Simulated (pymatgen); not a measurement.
# VPS₃: X-ray and neutron lines compared

VPS₃, monoclinic, space group C2/m (No. 12); a = 5.934 Å, b = 10.308 Å, c = 6.922 Å and β = 106.6° (computed by DFT). Both patterns were computed from this one structure by kinematic theory, for Cu Kα radiation (1.5418 Å) and neutrons of 1.594 Å (nuclear scattering alone). The axis d doesn’t depend on the wavelength, so lines of the same planes stand at the same place.

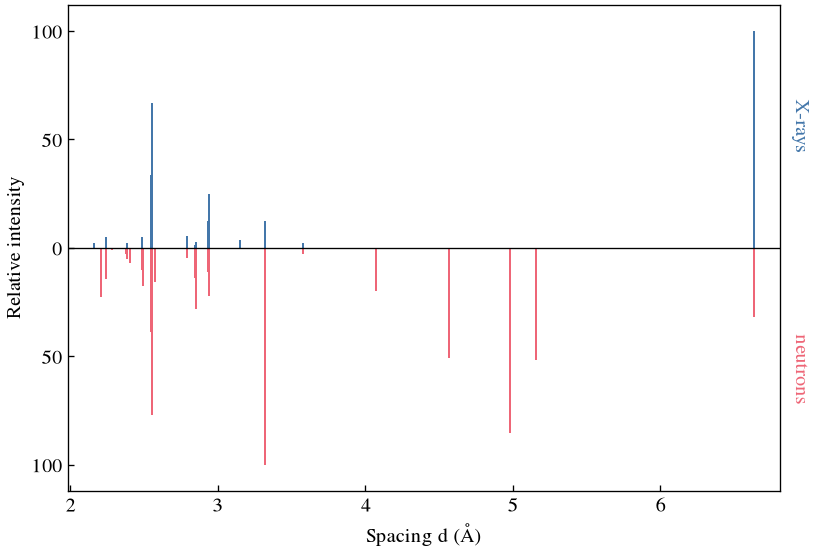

In the range that both cover, (001) (d = 6.634 Å) is the strongest line with X-rays and (002) (d = 3.317 Å) with neutrons. (002) goes from 12 % with X-rays to 100 % with neutrons. (001) goes from 100 % with X-rays to 32 % with neutrons. X-rays scatter from electrons, so V with 23 of them outweighs P with 15, and the atoms' scattering falls off towards small d. Neutrons scatter from nuclei, without such a fall-off, and with scattering lengths that have nothing to do with the number of electrons: −0.4 fm for V, 2.8 fm for S and 5.1 fm for P. The negative sign of V means a phase opposite to that of the other nuclei. The X-ray pattern was computed with the atoms at rest, the neutron pattern with B factors of 0.7 to 1.1 Å². Both patterns are scaled to their strongest line in the range shown; lines under about 1 % are missing. The structure is taken as given: this run doesn't tell whether it is the form that the compound takes at room conditions.

Measured cost of the runs behind these results (pymatgen, VPS3), all on 1 thread of AMD EPYC 7R43 (Zen 3), shared host:

| run | wall time |
| --- | --- |
| X-ray powder pattern | 2.9 s |
| neutron powder pattern | 2.3 s |
